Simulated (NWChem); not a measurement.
**C4H4N2 (pyrazine): levels of theory compared**

Aim: a comparison of 4 runs (HF/STO-3G, HF/3-21G, B3LYP/6-31G*) of C4H4N2 (pyrazine). 

The calculation is run with NWChem 7.3.0.

**Experimental background.**

Pyrazine is a planar aromatic ring with two nitrogen atoms opposite each other, whose lone pairs (n) lie in the ring plane and whose π orbitals extend above and below it.

X-ray absorption of the vapour probes the empty orbitals from the 1s levels. At the carbon K-edge, the ground state has pre-edge peaks at 285.3 eV (1s → 1π*) and 285.8 eV (1s → 2π*), a σ*/Rydberg shoulder near 288.2 eV and a 3π* peak near 289.1 eV [2]. At the nitrogen K-edge, the 1π* and 3π* peaks lie at 398.7 and 402.9 eV [2]. The pre-edge positions come from earlier synchrotron work, to which the energy scale was aligned [2]. The 1π*–3π* separations, 3.8 eV for carbon and 4.2 eV for nitrogen, are unaffected by a uniform offset. A non-relativistic calculation should place the absolute energies too low, by roughly 0.1 eV for carbon and 0.2 eV for nitrogen.

Excitation at 266 nm opens vacancies in the π and n orbitals, giving transient bands assigned with the help of calculated spectra [2]:

- **¹B₂u (ππ*):** C 1s → π at 281.4 eV, seen only in about the first 50 fs [2].
- **¹B₃u (nπ*):** C 1s → π* at 287.2 eV; N 1s → n, 1π* and 3π* near 395.3, 397.6 and 401 eV [2].
- **¹Au (nπ*):** C 1s → π* at 284.2 eV; N 1s → n and 1π* at about 396.4 and 399.5 eV [2].

A carbon 1s → n band centred at 282.2 eV, initially broad, is shared by both nπ* states [2]. These bands belong to moving molecules, so a spectrum computed at one fixed geometry is not their direct counterpart.

The ring mode Q6a in S₁ (¹B₃u) appears as quantum beats in time-resolved photoelectron imaging of a molecular beam. Their Fourier transform gives 560 ± 40 cm⁻¹ for pyrazine-h4 and 550 ± 40 cm⁻¹ for pyrazine-d4, assigned by agreement with the known S₁ frequencies [1]. The difference lies well within the uncertainties and does not determine the isotope shift.

Sources

[1] "Ultrafast Internal Conversion of Aromatic Molecules Studied by Photoelectron Spectroscopy using Sub-20 fs Laser Pulses" (2014, doi:10.3390/molecules19022410)
[2] "Electronic dynamics created at conical intersections and its dephasing in aqueous solution" (2024, doi:10.1038/s41567-024-02703-w)

The runs below aren't set against these values.

### 1 The structure to begin with

C4H4N2 has 10 atoms, charge 0, and is taken as a singlet. SMILES: `c1cnccn1`. The C1–H7 distance was set to 2.389 Å, away from the relaxed value. At this shape a bond of the SMILES string is far longer than usual.

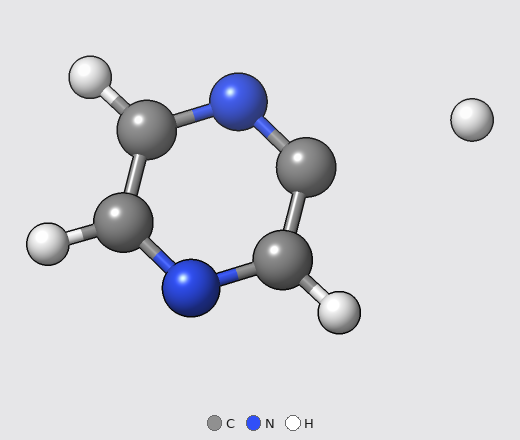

Viewed from a chosen angle; carbon grey, nitrogen blue, hydrogen white.

### 2 A single-point energy at HF/STO-3G (run 1)

work.nw

```
start work
title "C4H4N2 hf"
memory 2200 mb
charge 0

geometry units atomic noautosym nocenter noautoz
  C      0.05072025    -0.01100010    -0.03704052
  C     -1.79214067    -0.52009231     1.75971108
  N     -2.68787085     1.25813997     3.28301931
  C     -1.71919724     3.55151159     2.98822203
  C      0.12366368     4.06060381     1.19165940
  N      1.01958283     2.28237153    -0.33164882
  H      1.60891282    -3.27413948    -2.74142569
  H     -2.56088126    -2.41151919     1.97060451
  H     -2.42746659     5.03475763     4.21748888
  H      0.89240427     5.95203069     0.98057700
end

basis spherical bse
  C library STO-3G
  N library STO-3G
  H library STO-3G
end

scf
  thresh 1e-08
  maxiter 80
  print medium
end

task scf energy
```

Command:

```sh
$ nwchem work.nw > work.out
```

What it wrote:

```text
[...]
  functions       =    34
[...]
  wavefunction    = RHF
[...]
         Total SCF energy =   -259.062295885911
      One-electron energy =   -760.649893460426
      Two-electron energy =    295.310926567077
 Nuclear repulsion energy =    206.276671007438
        Time for solution =      3.2s
[...]
```

Wall time 3.9 s (1 thread of AMD EPYC 9R45 (Zen 5), shared host); peak memory 0.098 GiB.

### 3 The energy at HF/3-21G (run 2)

mol.nw

```
start mol
title "C4H4N2"
memory total 2200 mb
geometry noautosym nocenter noautoz
 C        0.026840      -0.005821      -0.019601
 C       -0.948360      -0.275221       0.931199
 N       -1.422360       0.665779       1.737299
 C       -0.909760       1.879379       1.581299
 C        0.065440       2.148779       0.630599
 N        0.539540       1.207779      -0.175501
 H        0.851400      -1.732600      -1.450700
 H       -1.355160      -1.276121       1.042799
 H       -1.284560       2.664279       2.231799
 H        0.472240       3.149679       0.518899
end
basis spherical bse
 * library 3-21G
end
scf
 singlet
 rhf
 thresh 1e-08
 maxiter 80
 print low
end
task scf energy
```

Command:

```sh
$ nwchem mol.nw > mol.out
```

What it wrote:

```text
[...]
  functions       =    62
[...]
  wavefunction    = RHF
[...]
         Total SCF energy =   -260.968509565305
      One-electron energy =   -760.120919599683
      Two-electron energy =    292.875724264690
 Nuclear repulsion energy =    206.276685769688
        Time for solution =      2.9s
 Task  times  cpu:        3.0s     wall:        3.0s
[...]
```

Wall time 3.6 s (1 thread of AMD EPYC 9R45 (Zen 5), shared host); peak memory 0.098 GiB.

Run 3 isn't shown in full; the table further down has it.

### 4 A single-point energy at B3LYP/6-31G(d) (Cartesian functions) (run 4)

work.nw

```
start work
title "C4H4N2"
memory 2200 mb

geometry units angstrom noautosym nocenter noautoz
 C        0.026840      -0.005821      -0.019601
 C       -0.948360      -0.275221       0.931199
 N       -1.422360       0.665779       1.737299
 C       -0.909760       1.879379       1.581299
 C        0.065440       2.148779       0.630599
 N        0.539540       1.207779      -0.175501
 H        0.851400      -1.732600      -1.450700
 H       -1.355160      -1.276121       1.042799
 H       -1.284560       2.664279       2.231799
 H        0.472240       3.149679       0.518899
end

basis
 * library 6-31G*
end

dft
 xc b3lyp
 mult 1
 grid fine
 convergence energy 1e-08
 iterations 100
 mulliken
end

task dft
```

Command:

```sh
$ nwchem work.nw > work.out
```

What it wrote:

```text
[...]
          Wavefunction type:  closed shell.
          No. of atoms     :    10
          No. of electrons :    42
[...]
          Charge           :     0
          Spin multiplicity:     1
[...]
          AO basis - number of functions:    98
[...]
              XC Information
              --------------
                         B3LYP Method XC Potential
                     Hartree-Fock (Exact) Exchange  0.200
                        Slater Exchange Functional  0.800 local
                    Becke 1988 Exchange Functional  0.720 non-local
              Lee-Yang-Parr Correlation Functional  0.810
                  VWN I RPA Correlation Functional  0.190 local
[...]
 d= 0,ls=0.0,diis     1   -264.0408828918 -4.70D+02  1.37D-02  8.96D-01     1.9
[...]
 d= 0,ls=0.0,diis    13   -264.1413225217 -1.11D-09  3.31D-07  1.15D-09    19.3
         Total DFT energy =     -264.141322521659
      One electron energy =     -763.591482724784
           Coulomb energy =      329.949933547192
    Exchange-Corr. energy =      -36.776459113754
 Nuclear repulsion energy =      206.276685769688
[...]
      Total Density - Mulliken Population Analysis
     ---------------------------------------------
    Atom       Charge   Shell Charges
 -----------   ------   -------------------------------------------------------
    1 C    6     5.81   1.99  0.73  1.88  0.52  0.69  0.00
    2 C    6     6.00   1.99  0.72  2.06  0.46  0.73  0.03
    3 N    7     7.35   1.99  0.82  2.41  0.95  1.18 -0.01
    4 C    6     5.97   1.99  0.72  2.07  0.44  0.71  0.03
    5 C    6     5.95   1.99  0.72  2.06  0.44  0.71  0.03
    6 N    7     7.36   1.99  0.81  2.42  0.94  1.20 -0.00
    7 H    1     1.08   0.33  0.75
    8 H    1     0.83   0.53  0.29
    9 H    1     0.83   0.53  0.30
   10 H    1     0.83   0.53  0.30
[...]
```

It took 20 s on 1 thread of AMD EPYC 9R45 (Zen 5), shared host; peak memory 0.12 GiB.

### 5 All runs side by side

```
run                               level  iteration cap  module  energy (Eh)  dipole moment (D)  HOMO energy (eV)  LUMO energy (eV)  wall time
  1                           HF/STO-3G             80     scf  -259.062296               0.45             -6.56              2.50      3.9 s
  2                            HF/3-21G             80     scf  -260.968510                  –                 –                 –      3.6 s
  3  B3LYP/6-31G* (spherical functions)            100     dft  -264.135363               2.34             -6.59             -3.23       19 s
  4  B3LYP/6-31G* (Cartesian functions)            100     dft  -264.141323               2.33             -6.59             -3.24       20 s
```

### 6 What came out

| quantity | value |
| --- | --- |
| run 4: total energy | -264.14132 Eh |
| run 4: dipole moment | 2.33 D |
| run 4: HOMO energy | -6.59 eV |
| run 4: LUMO energy | -3.24 eV |
| run 4: HOMO–LUMO gap | 3.35 eV |

What this shows: Over runs 1, 3, 4 the dipole moment (its size) runs from 0.45 D (HF/STO-3G) to 2.34 D (B3LYP/6-31G*). The two ends differ in method and basis. Over runs 1, 3, 4 the HOMO–LUMO gap runs from 3.35 eV (B3LYP/6-31G*) to 9.06 eV (HF/STO-3G). In run 1 the basis is minimal, so the values are rough. In runs 1, 2, 3, 4 a closed-shell determinant meets a far-stretched bond, which it describes badly. All runs together took 47 s, the longest 20 s.
